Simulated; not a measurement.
# Bands of Pd along high-symmetry lines

A slab with the composition Pd, 9.7 Å thick, with a = 3.893 Å and b = 2.753 Å in the plane. The bands below were computed with PBE and spin–orbit coupling (a plane-wave cutoff of 420 eV and 10 × 14 × 1 k-points). Zero is the Fermi level.

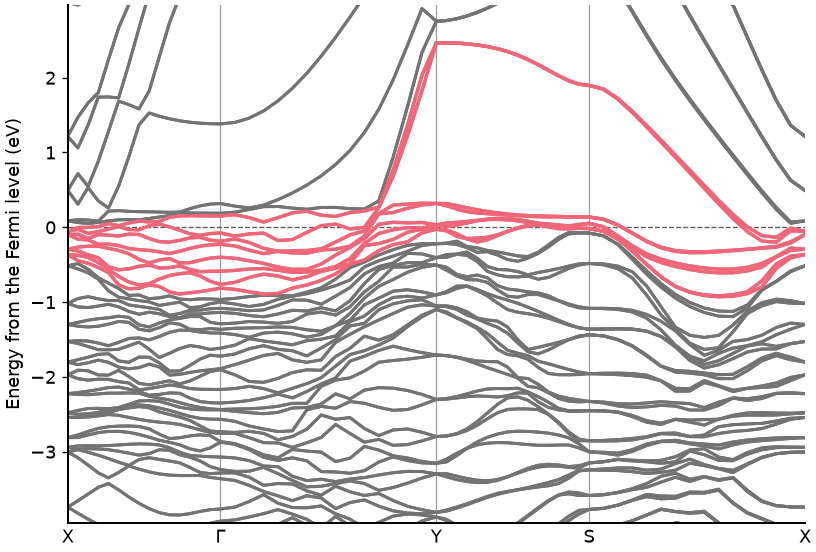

There is no gap: eight bands pass through the Fermi level on the path, each holding both spins. The lowest of them runs from −0.93 eV between X and S (about 40 % of the way from X) to 0.03 eV between S and Y (about 33 % of the way from S). Another, higher up, runs from −0.92 eV between X and S (about 40 % of the way from X) to 0.03 eV between S and Y (about 33 % of the way from S).

The run (SCF and bands, PBE, spin-orbit, Pd, 8 atoms, k-mesh 10×14×1, cutoff 420 eV) took 4.6 min on 8 threads of Arm Neoverse V2, shared host.
